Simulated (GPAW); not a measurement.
The F K edge of atom 2 in BaF2 (Frankdicksonite, Fm-3m), with 4 Ba at 2.68 Å (tetrahedral, site symmetry -43m), was computed in 2 ways: full core hole (charged cell) and no core hole. Program and functional: GPAW, LDA, Gaussian full width 0.9 eV up to 4 eV, rising linearly to 3.5 eV at 25 eV; cells of 3 and 12 atoms (the run without a hole in the smaller).

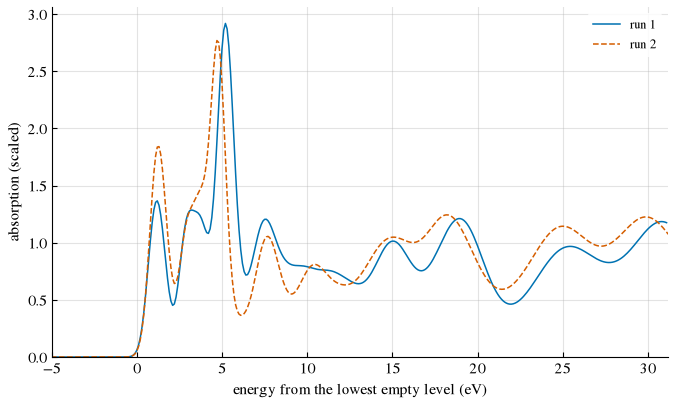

Each run is counted from its own lowest empty level or Fermi level and scaled to a mean of 1 over its first 20 eV.

Q: Which run is which?

Run 1: no core hole (area from −2 to 6 eV 7.5, main maxima 1.2 eV (1.37), 3.2 eV (1.29), 5.2 eV (2.92) and 18.9 eV (1.21)). Run 2: full core hole (charged cell) (area from −2 to 6 eV 7.8, main maxima 1.3 eV (1.84), 4.7 eV (2.77), 7.7 eV (1.06) and 18.2 eV (1.24)). With each curve scaled to its own mean, the area from −2 to 6 eV with the hole is 7.8 against 7.5, and the centre of weight from −1 to 20 eV moves by +0.1 eV (first and strongest maxima below 20 eV: 1.2 eV (1.37), 3.2 eV (1.29) and 5.2 eV (2.92) without the hole, 1.3 eV (1.84), 4.7 eV (2.77) and 18.2 eV (1.24) with it); the shape changes all the same, by 35 % r.m.s.

Wall times of the underlying runs (GPAW, LDA, BaF2, cutoff 500 eV), all on 4 MPI ranks of Arm Neoverse V1, shared host:

| run | atoms | k-mesh | spectrum's k-mesh | empty bands | core hole | wall time |
| --- | --- | --- | --- | --- | --- | --- |
| SCF | 3 | 7×7×7 | – | – | – | 6.3 s |
| core-level spectrum | 3 | 7×7×7 | 6×6×6 | 39 | – | 42 s |
| core-level spectrum | 12 | 3×3×3 | 4×4×4 | 144 | FCH | 92 s |

[Hosts, paths, dates, database ids (printed as entryN), source tags and the programs' standing remarks are cut or masked in the printed files.]

[Lists of maxima count a maximum above −3 eV only where it reaches 4 % of the highest in the window and stands out from its surroundings by 2 % of it (1.5 % where it reaches 55 %); shoulders and weaker maxima are passed over, and of the rest the first, up to two pre-edge ones and the few strongest are named.]

[This study's Quantum ESPRESSO runs used version 7.5.]
